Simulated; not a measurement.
Single-point calculation of C16H33Cl3Si

The run: single-point calculation of C16H33Cl3Si. Method and program: RKS r2SCAN-d4/def2-SVPD.

Some settings of this run were made unusual or wrong on purpose. The geometry comes from this level: PBE-D4/def2-SVP.

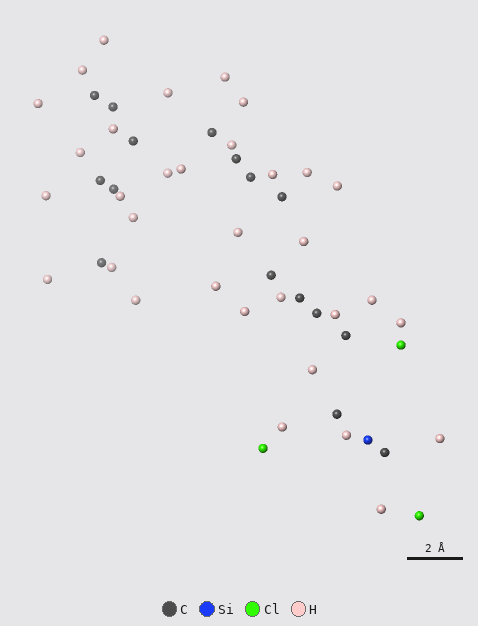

The structure as given in the input (stick view, seen at an oblique angle). Sticks are drawn by distance; a stretched bond gets none, so the picture shows separate pieces.

## Input file
```yaml
crystal:
  periodic: [false, false, false]
  atoms:
    - {symbol: C, position_ang: [-13.843517, 1.303531, 4.009125]}
    - {symbol: C, position_ang: [-13.522724, 0.149695, 1.377400]}
    - {symbol: C, position_ang: [-11.207454, 1.143555, -0.051151]}
    - {symbol: C, position_ang: [-10.865098, -0.025504, -2.678298]}
    - {symbol: C, position_ang: [-8.676470, 1.085849, -4.230656]}
    - {symbol: C, position_ang: [-6.036681, 0.866719, -3.038745]}
    - {symbol: C, position_ang: [-5.168539, -1.851481, -2.532240]}
    - {symbol: C, position_ang: [-2.516005, -2.078846, -1.377964]}
    - {symbol: C, position_ang: [-0.360663, -1.196853, -3.107925]}
    - {symbol: C, position_ang: [2.302796, -1.750281, -2.097821]}
    - {symbol: C, position_ang: [2.991026, -0.327203, 0.333165]}
    - {symbol: C, position_ang: [5.656593, -0.873479, 1.343683]}
    - {symbol: C, position_ang: [7.811667, 0.139509, -0.311864]}
    - {symbol: C, position_ang: [10.476614, -0.430668, 0.684120]}
    - {symbol: C, position_ang: [11.135431, 0.917120, 3.164261]}
    - {symbol: C, position_ang: [13.765996, 0.281566, 4.227966]}
    - {symbol: Si, position_ang: [16.566543, 1.487878, 2.424727]}
    - {symbol: Cl, position_ang: [19.756093, 1.275897, 4.686987]}
    - {symbol: Cl, position_ang: [16.001296, 5.230519, 1.409470]}
    - {symbol: Cl, position_ang: [17.305317, -0.550309, -0.841040]}
    - {symbol: H, position_ang: [-15.533991, 0.549117, 4.992523]}
    - {symbol: H, position_ang: [-12.177572, 0.907223, 5.222976]}
    - {symbol: H, position_ang: [-14.051892, 3.389552, 3.905834]}
    - {symbol: H, position_ang: [-15.248329, 0.513433, 0.229717]}
    - {symbol: H, position_ang: [-13.385327, -1.944064, 1.534909]}
    - {symbol: H, position_ang: [-11.349254, 3.237418, -0.234666]}
    - {symbol: H, position_ang: [-9.490909, 0.798142, 1.115868]}
    - {symbol: H, position_ang: [-12.646828, 0.219676, -3.767974]}
    - {symbol: H, position_ang: [-10.623205, -2.106162, -2.479827]}
    - {symbol: H, position_ang: [-9.077046, 3.116517, -4.604578]}
    - {symbol: H, position_ang: [-8.646534, 0.156119, -6.117302]}
    - {symbol: H, position_ang: [-4.663071, 1.816685, -4.312253]}
    - {symbol: H, position_ang: [-5.968458, 1.953763, -1.237698]}
    - {symbol: H, position_ang: [-5.241237, -2.946019, -4.331072]}
    - {symbol: H, position_ang: [-6.537475, -2.790417, -1.244212]}
    - {symbol: H, position_ang: [-2.469599, -1.005351, 0.430786]}
    - {symbol: H, position_ang: [-2.171378, -4.087188, -0.853918]}
    - {symbol: H, position_ang: [-0.583934, -2.127658, -4.981249]}
    - {symbol: H, position_ang: [-0.533835, 0.866992, -3.476310]}
    - {symbol: H, position_ang: [3.697699, -1.289382, -3.599458]}
    - {symbol: H, position_ang: [2.498150, -3.819955, -1.755657]}
    - {symbol: H, position_ang: [1.599052, -0.803762, 1.831534]}
    - {symbol: H, position_ang: [2.782733, 1.743194, 0.004305]}
    - {symbol: H, position_ang: [5.893285, -2.952948, 1.584161]}
    - {symbol: H, position_ang: [5.816392, -0.059366, 3.273740]}
    - {symbol: H, position_ang: [7.643875, -0.661738, -2.245467]}
    - {symbol: H, position_ang: [7.586615, 2.221010, -0.539924]}
    - {symbol: H, position_ang: [11.879796, 0.093258, -0.787468]}
    - {symbol: H, position_ang: [10.693786, -2.508661, 0.948289]}
    - {symbol: H, position_ang: [10.984671, 2.995751, 2.886987]}
    - {symbol: H, position_ang: [9.714526, 0.432368, 4.632463]}
    - {symbol: H, position_ang: [14.006417, 1.090241, 6.152927]}
    - {symbol: H, position_ang: [14.030637, -1.795005, 4.428796]}
basis:
  gaussian: {orbitals: def2-SVPD, fitting: {mean_field: def2-universal-jkfit}, point_charges: [{charge: 2.00, position_ang: [13.490, 0.578, 0.032]}]}
hamiltonian: {xc: {name: r2SCAN}, dispersion: d4}
scf: {omitted_lower_state_checks: [starts]}
```

Hardware: 2 CPU threads and a GPU, shared host.

Launch command:
```bash
dft run in.yaml --threads 2 --pin off --events-out ev --progress --plain --max-ram 22528MiB --backend cuda --devices 0, --max-vram 18GiB
```

## What the program printed
```
Functional definition: r2SCAN
  name "r2SCAN"
  cite "Furness, Kaplan, Ning, Perdew & Sun, J. Phys. Chem. Lett. 11, 8208 (2020) doi:10.1021/acs.jpclett.0c02405"
  cite "Furness, Kaplan, Ning, Perdew & Sun, J. Phys. Chem. Lett. 11, 9248 (2020) doi:10.1021/acs.jpclett.0c03077"
  parent r2scan
  parameter k0 = 0.174
  parameter k1 = 0.065
  parameter a1 = 4.9479
  exchange = r2scan_x(k0 = k0, k1 = k1, a1 = a1)
  correlation = r2scan_c
these checks for a lower state are left out or cut short: starts
2306 factors; integrals over basis functions are off by at most 5.6e-1 eV
mean field evaluation 1: about -59774.7647 eV, gradient 3.4e2 eV
mean field evaluation 2: about -37379.3727 eV, gradient 1.2e3 eV
mean field evaluation 4: about -51724.5126 eV, gradient 6.1e2 eV
mean field evaluation 8: about -61370.6023 eV, gradient 4.7e2 eV
mean field evaluation 16: about -62352.2513 eV, gradient 1.4e1 eV
mean field evaluation 32: about -62355.8573 eV, gradient 3.3e-1 eV
mean field -62355.85805874 eV, -2291.5355173400 hartree, gradient 6.0e-6 eV, S^2 0.000000; 0 other end points of the search recorded, 0 dependent functions left out
reference -62355.85812525 eV, -2291.5355197842 hartree; 97, 97 occupied and 592, 592 virtual orbitals, 2306 factors
Total energy: -62356.18217134 eV, -2291.5474282585 hartree
Checks for a lower state left out: starts
```

## Outcome

| quantity | value |
| --- | --- |
| outcome | converged |
| total energy | −62356.1822 eV |
| mean-field energy | −62355.8581 eV |
| dispersion energy | −0.3240 eV |
| SCF solution under orbital rotations | stable |
| wall time | 23 s (CPU time 20 s) |
| peak memory | 1.2 GiB |

## What went wrong

A setting was made wrong on purpose: the coordinates are scaled as if typed in the wrong unit. The program still converged; that alone doesn't make its numbers results for the intended system.

Hardware used: one NVIDIA H100 GPU, with 2 threads of AMD EPYC 7R13. The machine and GPU were shared, and the program was a development build.
